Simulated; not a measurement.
**Ti3SiN4: single-point calculation**

System: Ti3SiN4 (slab, 8 atoms in the cell).
Method: DFT, PBE, plane waves, PAW, PAW set soft_1, no spin polarisation.

The structure derives from an entry of the Crystallography Open Database. Figures and captions count atoms from 1; the log counts them from 0 in places.

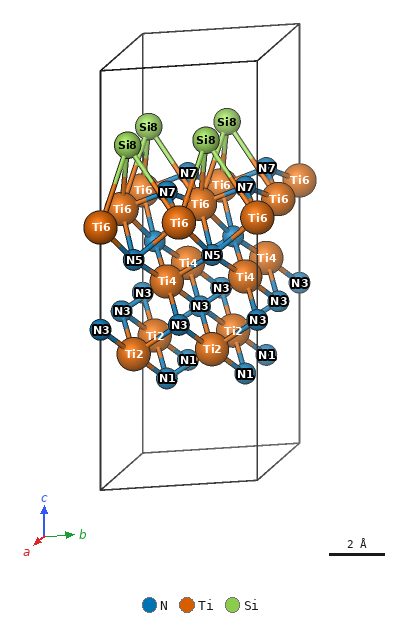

*The structure (ball-and-stick view of the 2 × 2 repeat of the cell, with the vacuum cut short, seen slightly off an axis; atoms are numbered from 1 in the order of the input). An atom can appear more than once, as a periodic image.*

Input file
```yaml
crystal:
  lattice:
    - [3.0028555065, 0.0, 0.0]
    - [-1.5014277533, 2.6005491526, 0.0]
    - [0.0, 0.0, 22.623384696]
  atoms:
    - { symbol: "N", position: [0.3333333333, 0.6666666666, 0.1768082033] }
    - { symbol: Ti, position: [0.6666666667, 0.3333333333, 0.2309959671] }
    - { symbol: "N", position: [0.0, 0.0, 0.2851837309] }
    - { symbol: Ti, position: [0.3333333333, 0.6666666666, 0.3401655979] }
    - { symbol: "N", position: [0.6666666667, 0.3333333333, 0.3897111675] }
    - { symbol: Ti, position: [0.0, 0.0, 0.4575116027] }
    - { symbol: "N", position: [0.3333333333, 0.6666666666, 0.4916764156] }
    - { symbol: Si, position: [0.3333333333, 1.1666666667, 0.573891009] }
basis:
  ecutwfc: 420
  xc_grid: 3
kpoints:
  mp_grid: { grid: [9, 9, 1] }
hamiltonian:
  xc: pbe
  pseudopotentials: { kind: paw, paw: { folder: soft_1 } }
scf:
  occupations: { method: gaussian, width: 0.1 }
  initial_density: { chi_scale: 0.1 }
output:
  forces: true
  eigenvalues: true
efield:
  axis: 3
  dipole_correction: true
  ramp_width: 0.04
```

Machine: 2 threads of Arm Neoverse N1, 98 GiB of memory available, shared host.

Run as:
```bash
dft run input.yaml --threads 2 --pin off --max-ram 6144MiB --backend cpu --events-out ev --progress --plain --runs-dir out
```

Output
```
Engine: dft, aarch64-unknown-linux-gnu
Pseudopotentials: kind: paw
Pseudopotential: N, paw, valence charge 5, recommended cutoff 420 eV (normal), [file]
Pseudopotential: Ti, paw, valence charge 12, recommended cutoff 420 eV (normal), [file]
Pseudopotential: Si, paw, valence charge 4, recommended cutoff 420 eV (normal), [file]
Functional definition: PBE
  parameter kappa = 0.804
  parameter beta = 0.06672455060314922
  exchange = pbe_x(kappa = kappa, mu = beta*pi^2/3)
  correlation = pbe_c(beta = beta)
Crystal: 8 atoms, lattice volume = 176.668 Å³
Basis set: ecut = 420 eV, 3327 PW (Γ), exchange–correlation on 72×72×480 points (27 copies of the dense FFT grid, shifted against one another)
Bands: 38, of which v1, the nominal top of the filled ones, is band 30 counted from 1 (29 counted from 0)
Symmetry: 2 space group operations
Space group: Cm (ITA 8), of the structure as read, at distance tolerance 5.6e-5 Å
k-points: 25 of 81 (time reversal used)
Non-local potential: N, projectors of the file, l = 0: 2, l = 1: 2, l = 2: 1
Non-local potential: Ti, projectors of the file, l = 0: 3, l = 1: 2, l = 2: 3, l = 3: 1
Non-local potential: Si, projectors of the file, l = 0: 2, l = 1: 2, l = 2: 1
PAW form: soft (Blöchl's): semilocal exchange-correlation on the pseudo side does not see the compensation charge
PAW one-centre angular grid: N, 110 points (default); XC on 64 Gauss nodes
PAW one-centre angular grid: Ti, 590 points (default); XC on 64 Gauss nodes
PAW one-centre angular grid: Si, 110 points (default); XC on 64 Gauss nodes
Initial density: superposition of atomic densities (chi_scale 0.1, normalization cell, long waves kept whole (reshape's long-wave potential 2.63 eV rms))
Initial wavefunctions: pseudopotential atomic-orbital guess
Functional: x = pbe(κ = 0.804, μ = 0.2195149727645171), c = pbe(β = 0.06672455060314922)
SCF iter   1: F=—  HF=-9719.687378 eV  |F-HF|=—  |Δ(HF+E_count)|=         —  Δρ=2.16e-1  dr2=1.63e3  ethr=3.10e-3  p=0.764 e·Å  D=7.83e-1 V/Å  ΔV_dip=-17.71 eV  dr2_dipole=9.38e2  V_vac-E_F(+/−)=1.99/19.70 eV  ⟨swp⟩=15.6  Hψ=6347  notcnv=0
efield: sawtooth ramp at fractional position 0.8553 (placed from the atoms, in the widest stretch of the axis that holds none; the zero of the levels goes with the place), width 0.0400; the density the first Hamiltonian is built on has a dipole p = 0.764 e·Å; the dipole correction subtracts the counter field D = 7.83e-1 V/Å, which shifts the + side's vacuum level by -17.71 eV against the − side's; the planar-averaged density in the ramp window peaks in size at 6.8e-6 e/Å³
preconditioner: auto → LDOS  [metal: Δε(μ)=0.034 eV  Ē_g=8.774 eV  σ=0.100 eV  W_gap=0.19  n_scr=16 (ndim 8)  ℏωp=16.8 eV  f_vac=0.460  D(μ)=3.40/eV (n_scr^D=12)  β→1.0]
SCF iter   2: F=—  HF=-20031.621319 eV  |F-HF|=—  |Δ(HF+E_count)|=    1.03e4  Δρ=1.18e0  dr2=9.35e4  ethr=3.10e-3  p=-11.724 e·Å  D=-1.20e1 V/Å  ΔV_dip=271.67 eV  dr2_dipole=8.78e4  V_vac-E_F(+/−)=236.18/-35.52 eV  ⟨swp⟩=45.4  Hψ=40309  notcnv=21  defer=181  recentre
SCF iter   3: F=—  HF=-9828.297677 eV  |F-HF|=—  |Δ(HF+E_count)|=    1.02e4  Δρ=3.99e-1  dr2=4.90e3  ethr=3.10e-3  p=-0.464 e·Å  D=-4.75e-1 V/Å  ΔV_dip=10.75 eV  dr2_dipole=2.26e3  V_vac-E_F(+/−)=21.82/11.08 eV  ⟨swp⟩=24.7  Hψ=25474  notcnv=0  defer=62
SCF iter   4: F=—  HF=-9693.255169 eV  |F-HF|=—  |Δ(HF+E_count)|=    1.35e2  Δρ=1.16e-1  dr2=3.80e2  ethr=3.10e-3  p=1.003 e·Å  D=1.03e0 V/Å  ΔV_dip=-23.24 eV  dr2_dipole=1.27e2  V_vac-E_F(+/−)=9.14/32.10 eV  ⟨swp⟩=16.3  Hψ=10325  notcnv=0  defer=51
SCF iter   5: F=—  HF=-9690.875815 eV  |F-HF|=—  |Δ(HF+E_count)|=    2.38e0  Δρ=8.99e-2  dr2=1.21e2  ethr=3.10e-3  p=1.954 e·Å  D=2.00e0 V/Å  ΔV_dip=-45.29 eV  dr2_dipole=1.90e1  V_vac-E_F(+/−)=5.21/49.94 eV  ⟨swp⟩=17.2  Hψ=7883  notcnv=0  defer=88
SCF iter   6: F=—  HF=-9683.060670 eV  |F-HF|=—  |Δ(HF+E_count)|=    7.82e0  Δρ=6.50e-2  dr2=7.18e1  ethr=3.10e-3  p=1.265 e·Å  D=1.30e0 V/Å  ΔV_dip=-29.30 eV  dr2_dipole=1.84e1  V_vac-E_F(+/−)=5.45/34.41 eV  ⟨swp⟩=8.5  Hψ=2862  notcnv=0  defer=83
SCF iter   7: F=—  HF=-9678.634928 eV  |F-HF|=—  |Δ(HF+E_count)|=    4.43e0  Δρ=4.03e-2  dr2=1.83e1  ethr=3.10e-3  p=0.716 e·Å  D=7.34e-1 V/Å  ΔV_dip=-16.60 eV  dr2_dipole=4.75e0  V_vac-E_F(+/−)=5.23/21.67 eV  ⟨swp⟩=10.0  Hψ=3137  notcnv=0  defer=71
SCF iter   8: F=—  HF=-9693.432084 eV  |F-HF|=—  |Δ(HF+E_count)|=    1.48e1  Δρ=1.72e-1  dr2=6.06e2  ethr=3.10e-3  p=-0.599 e·Å  D=-6.14e-1 V/Å  ΔV_dip=13.89 eV  dr2_dipole=2.65e0  V_vac-E_F(+/−)=5.03/-8.62 eV  ⟨swp⟩=15.2  Hψ=8321  notcnv=0  defer=54  recentre
SCF iter   9: F=—  HF=-9699.600427 eV  |F-HF|=—  |Δ(HF+E_count)|=    6.17e0  Δρ=2.48e-1  dr2=1.44e3  ethr=3.10e-3  p=0.187 e·Å  D=1.91e-1 V/Å  ΔV_dip=-4.33 eV  dr2_dipole=6.76e2  V_vac-E_F(+/−)=3.23/7.83 eV  ⟨swp⟩=16.4  Hψ=6315  notcnv=0  defer=71
SCF iter  10: F=—  HF=-9677.309711 eV  |F-HF|=—  |Δ(HF+E_count)|=    2.23e1  Δρ=2.55e-2  dr2=9.25e0  ethr=3.10e-3  p=0.298 e·Å  D=3.05e-1 V/Å  ΔV_dip=-6.90 eV  dr2_dipole=3.29e0  V_vac-E_F(+/−)=4.42/11.28 eV  ⟨swp⟩=13.2  Hψ=6330  notcnv=0  defer=66
SCF iter  11: F=—  HF=-9676.892979 eV  |F-HF|=—  |Δ(HF+E_count)|=   4.17e-1  Δρ=1.17e-2  dr2=1.06e0  ethr=3.10e-3  p=0.183 e·Å  D=1.88e-1 V/Å  ΔV_dip=-4.25 eV  dr2_dipole=4.36e-1  V_vac-E_F(+/−)=4.28/8.53 eV  ⟨swp⟩=8.0  Hψ=2235  notcnv=0  defer=65
SCF iter  12: F=—  HF=-9676.977480 eV  |F-HF|=—  |Δ(HF+E_count)|=   8.45e-2  Δρ=1.72e-2  dr2=6.13e0  ethr=1.76e-3  p=0.054 e·Å  D=5.49e-2 V/Å  ΔV_dip=-1.24 eV  dr2_dipole=2.22e0  V_vac-E_F(+/−)=3.62/4.92 eV  ⟨swp⟩=7.0  Hψ=2113  notcnv=0  defer=62  recentre
SCF iter  13: F=—  HF=-9676.941178 eV  |F-HF|=—  |Δ(HF+E_count)|=   3.63e-2  Δρ=9.23e-3  dr2=1.15e0  ethr=1.76e-3  p=0.019 e·Å  D=1.91e-2 V/Å  ΔV_dip=-0.43 eV  dr2_dipole=1.35e-1  V_vac-E_F(+/−)=3.59/4.10 eV  ⟨swp⟩=2.4  Hψ=1146  notcnv=0  defer=44
SCF iter  14: F=—  HF=-9677.033856 eV  |F-HF|=—  |Δ(HF+E_count)|=   9.27e-2  Δρ=1.03e-2  dr2=1.63e0  ethr=1.76e-3  p=-0.060 e·Å  D=-6.09e-2 V/Å  ΔV_dip=1.38 eV  dr2_dipole=1.47e-1  V_vac-E_F(+/−)=3.54/2.27 eV  ⟨swp⟩=1.8  Hψ=1063  notcnv=0  defer=42
SCF iter  15: F=—  HF=-9677.186876 eV  |F-HF|=—  |Δ(HF+E_count)|=   1.53e-1  Δρ=7.50e-3  dr2=8.89e-1  ethr=1.76e-3  p=-0.173 e·Å  D=-1.77e-1 V/Å  ΔV_dip=4.02 eV  dr2_dipole=1.28e-2  V_vac-E_F(+/−)=3.51/-0.33 eV  ⟨swp⟩=1.9  Hψ=980  notcnv=0  defer=43
SCF iter  16: F=—  HF=-9676.837006 eV  |F-HF|=—  |Δ(HF+E_count)|=   3.50e-1  Δρ=4.73e-3  dr2=9.08e-2  ethr=1.48e-3  p=0.149 e·Å  D=1.53e-1 V/Å  ΔV_dip=-3.45 eV  dr2_dipole=2.18e-2  V_vac-E_F(+/−)=3.82/7.28 eV  ⟨swp⟩=3.1  Hψ=1313  notcnv=0  defer=43
SCF iter  17: F=—  HF=-9676.833889 eV  |F-HF|=—  |Δ(HF+E_count)|=   3.12e-3  Δρ=3.32e-3  dr2=2.82e-1  ethr=1.51e-4  p=0.176 e·Å  D=1.80e-1 V/Å  ΔV_dip=-4.08 eV  dr2_dipole=1.46e-1  V_vac-E_F(+/−)=3.87/7.96 eV  ⟨swp⟩=4.9  Hψ=1917  notcnv=0  defer=62  recentre
SCF iter  18: F=—  HF=-9676.826534 eV  |F-HF|=—  |Δ(HF+E_count)|=   7.35e-3  Δρ=9.05e-4  dr2=4.09e-3  ethr=1.51e-4  p=0.181 e·Å  D=1.85e-1 V/Å  ΔV_dip=-4.20 eV  dr2_dipole=6.29e-4  V_vac-E_F(+/−)=3.79/7.99 eV  ⟨swp⟩=3.3  Hψ=1061  notcnv=0  defer=44
SCF iter  19: F=—  HF=-9676.827220 eV  |F-HF|=—  |Δ(HF+E_count)|=   6.86e-4  Δρ=7.15e-4  dr2=1.18e-2  ethr=6.82e-6  p=0.185 e·Å  D=1.90e-1 V/Å  ΔV_dip=-4.30 eV  dr2_dipole=5.57e-3  V_vac-E_F(+/−)=3.77/8.06 eV  ⟨swp⟩=2.7  Hψ=1410  notcnv=0  defer=41
SCF iter  20: F=—  HF=-9676.826983 eV  |F-HF|=—  |Δ(HF+E_count)|=   2.38e-4  Δρ=1.28e-4  dr2=7.30e-5  ethr=6.82e-6  p=0.185 e·Å  D=1.90e-1 V/Å  ΔV_dip=-4.29 eV  dr2_dipole=2.18e-5  V_vac-E_F(+/−)=3.77/8.06 eV  ⟨swp⟩=1.5  Hψ=976  notcnv=0  defer=40
SCF iter  21: F=—  HF=-9676.827090 eV  |F-HF|=—  |Δ(HF+E_count)|=   1.07e-4  Δρ=9.30e-5  dr2=3.81e-5  ethr=1.22e-7  p=0.185 e·Å  D=1.90e-1 V/Å  ΔV_dip=-4.30 eV  dr2_dipole=1.90e-7  V_vac-E_F(+/−)=3.76/8.06 eV  ⟨swp⟩=3.2  Hψ=1626  notcnv=0  defer=40
SCF iter  22: F=—  HF=-9676.827087 eV  |F-HF|=—  |Δ(HF+E_count)|=   2.54e-6  Δρ=3.07e-5  dr2=1.24e-5  ethr=6.35e-8  p=0.185 e·Å  D=1.90e-1 V/Å  ΔV_dip=-4.30 eV  dr2_dipole=3.35e-6  V_vac-E_F(+/−)=3.76/8.06 eV  ⟨swp⟩=2.1  Hψ=1140  notcnv=0  defer=40
SCF iter  23: F=—  HF=-9676.827087 eV  |F-HF|=—  |Δ(HF+E_count)|=   3.19e-7  Δρ=6.80e-6  dr2=3.31e-7  ethr=2.07e-8  p=0.185 e·Å  D=1.90e-1 V/Å  ΔV_dip=-4.30 eV  dr2_dipole=1.27e-7  V_vac-E_F(+/−)=3.76/8.06 eV  ⟨swp⟩=1.9  Hψ=1108  notcnv=0  defer=40
SCF iter  24: F=-9676.827087 eV  HF=-9676.827087 eV  |F-HF|=6.13e-9  |Δ(HF+E_count)|=   7.72e-8  Δρ=3.00e-6  dr2=4.64e-8  ethr=1.67e-10  p=0.185 e·Å  D=1.90e-1 V/Å  ΔV_dip=-4.30 eV  dr2_dipole=1.23e-8  V_vac-E_F(+/−)=3.76/8.06 eV  ⟨swp⟩=23.9  Hψ=9460  notcnv=0
SCF 1 converged in 24 iterations: F = -9676.827087 eV  dr2 = 4.64e-8
  greatest PAW one-centre occupation: 0.999 electrons in one spin orbital (limit 2), on the Ti atom at site 1 (counted from 0), in its partial waves of l = 0
```

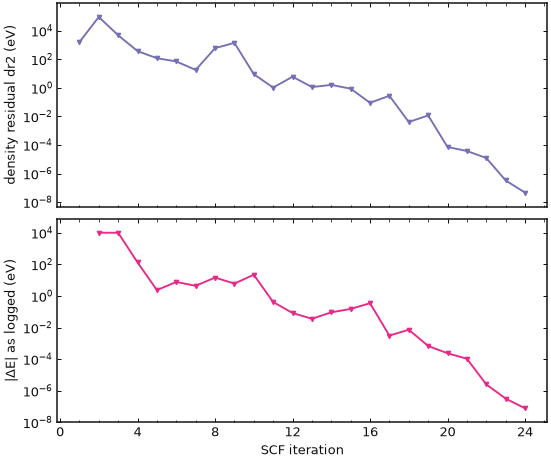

*Convergence of the self-consistent field: density residual dr2 and size of the energy change against the SCF iteration.*

The residual falls unevenly and jumps up by a factor of two or more 6 times on the way down.

```
SCF converged after 24 iterations
Free energy (F): -9676.827087 eV
Harris-Foulkes:  -9676.827087 eV  (|F-HF|=6.13e-9)
Internal energy: -9676.805814 eV  (E = F + TS)
E sigma→0 (E₀):  -9676.816451 eV
Entropy (-TS):   -0.021273 eV (-2.659 meV/atom)
Fermi energy:    3.267727 eV
Dipole field:    D = 0.189798 V/Å  (p = 0.185305 e·Å, saw-weighted, corrected)
Work function:   Φ+ = 3.7620 eV   Φ− = 8.0559 eV
Levels:          The Fermi level and band energies are counted from a zero that moves with the ramp; work functions are not
--- Per-component energies (eV) ---
  E_band       = -975.647658
  E_kinetic    = 1388.552037
  E_local      = -59637.791973  (includes V_loc(G=0)·N_el)
  E_nonlocal   = 341.605967
  E_hartree    = 29154.825828
  E_xc         = -643.464559
  E_vxc        = -786.486619  (∫ρ·V_xc dr)
  E_paw        = -4144.569850  (= ΣΔE_a)
  E_vpaw       = -596.190986  (= ΣTr[D̂ρ^β])
  E_aug_tail   = 0.003226  (compensation charges beyond the density's cutoff)
  E_efield     = 0.017585  (sawtooth field / dipole correction)
  E_vefield    = 5.035116  (∫n·V_field dr)
  E_ewald      = 23864.015926
  E_smearing   = -0.021273  (= −TS)
  E_closure    = 0.000000  (closes the sum)
  Σ components = -9676.827087   (vs F -9676.827087, Δ=0.00e0)
--- Forces (eV/Å), atoms counted from 1 ---
  atom   1  N      0.01496558     0.00864038     4.34565544
  atom   2  Ti    -0.00893949    -0.00516121    -5.58725367
  atom   3  N      0.02957071     0.01707265     1.19078980
  atom   4  Ti    -0.07115583    -0.04108184    -0.23097946
  atom   5  N      0.02691516     0.01553948     1.07095775
  atom   6  Ti     0.02132342     0.01231109    -3.05416320
  atom   7  N      0.15749852     0.09093181     2.26458404
  atom   8  Si    -0.17018313    -0.09825528     0.00055585
  max |Σ_I F_I| component: 1.47e-4 eV/Å
--- Band table (eV; the first three rows and the last of 25) ---
  k-point 0: bands = ["-54.5449", "-54.3873", "-53.3155", "-30.9393", "-30.6893", "-30.6140", "-30.6059", "-30.4959", "-30.4879", "-29.6147", "-29.3627", "-29.3620", "-13.2707", "-12.5488", "-11.3706", "-9.0138", "-6.7419", "-3.2423", "-1.9855", "-1.8799", "-1.8253", "-1.0735", "-1.0174", "-0.0557", "0.8453", "0.8687", "2.4378", "3.3138", "3.3188", "3.5441", "3.5733", "3.7810", "4.2718", "4.3206", "4.5085", "5.4314", "5.4337", "5.6455"]
  k-point 1: bands = ["-54.5374", "-54.3792", "-53.3083", "-30.9223", "-30.6981", "-30.6591", "-30.6201", "-30.5560", "-30.5028", "-29.6041", "-29.4169", "-29.3742", "-13.0727", "-12.4164", "-11.3696", "-8.9624", "-6.5350", "-3.1685", "-2.1173", "-1.7667", "-1.6676", "-1.3899", "-0.9809", "-0.0435", "0.5209", "0.6777", "1.9873", "2.9313", "3.1638", "3.5492", "3.9645", "4.0953", "4.2020", "4.3794", "4.7391", "5.2239", "5.5413", "5.6622"]
  k-point 2: bands = ["-54.5182", "-54.3587", "-53.2900", "-30.8818", "-30.8222", "-30.7397", "-30.6524", "-30.6392", "-30.5358", "-29.5793", "-29.5515", "-29.4035", "-12.5546", "-12.0869", "-11.3807", "-8.8017", "-5.9597", "-3.0767", "-2.2171", "-1.9688", "-1.4753", "-1.4232", "-0.9134", "-0.7581", "0.2914", "0.3494", "1.3862", "2.5608", "2.8282", "3.2646", "3.8456", "4.1609", "4.7324", "4.8166", "4.9985", "5.1930", "5.5341", "5.9474"]
  k-point 24: bands = ["-54.4782", "-54.3156", "-53.2520", "-31.0856", "-31.0226", "-30.7722", "-30.7586", "-30.6504", "-30.6107", "-29.7971", "-29.5235", "-29.4952", "-11.7290", "-11.5178", "-11.0601", "-8.2958", "-3.9985", "-3.3234", "-2.7803", "-2.3058", "-1.6509", "-1.5016", "-1.2011", "-0.8930", "-0.3015", "0.3169", "1.0214", "1.1264", "1.9763", "2.9013", "3.4447", "4.0123", "4.9578", "5.0560", "5.2550", "5.4580", "5.5998", "5.9559"]
```

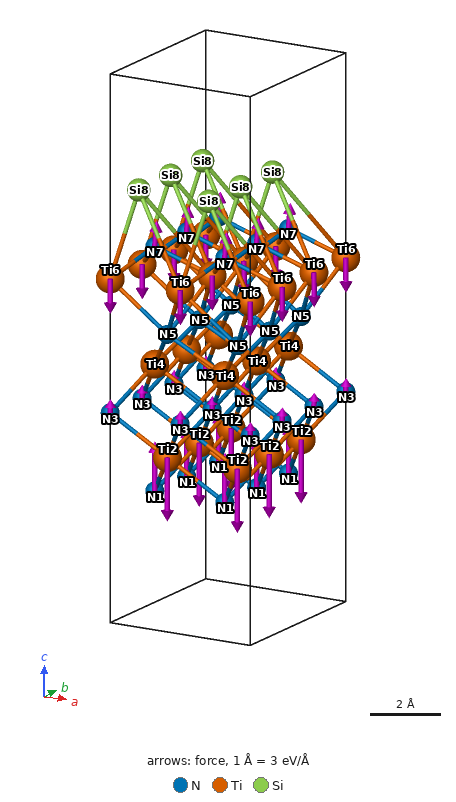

*Forces on the atoms as pink arrows (ball-and-stick view of the 2 × 3 repeat of the cell, with the vacuum cut short, seen slightly off an axis; atoms are numbered from 1 in the order of the input); the smallest are left out.*

The largest act on Ti2 (5.59 eV/Å); N1 (4.35 eV/Å); Ti6 (3.05 eV/Å); N7 (2.27 eV/Å). The geometry is not a stationary point of this energy.

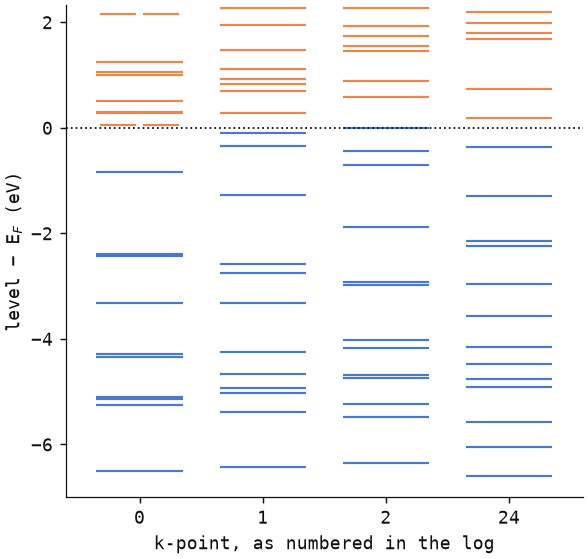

*Kohn–Sham levels near the Fermi level (dotted) at the few k-points that the log prints; levels within 0.02 eV of each other stand side by side.*

The system is metallic on the full mesh.

Results in brief

```csv
quantity,value
outcome,converged
electrons treated,60
free energy,−9676.8271 eV
Fermi energy,3.268 eV
gap on the k-point mesh,none (metallic)
largest force (length of the vector),5.587 eV/Å
wall time,81 s (CPU time 2.7 min)
peak memory,0.5 GiB
```

Notes

Settings noted for this run: scf.initial_density.chi_scale set to 0.1; basis.xc_grid set to 3.
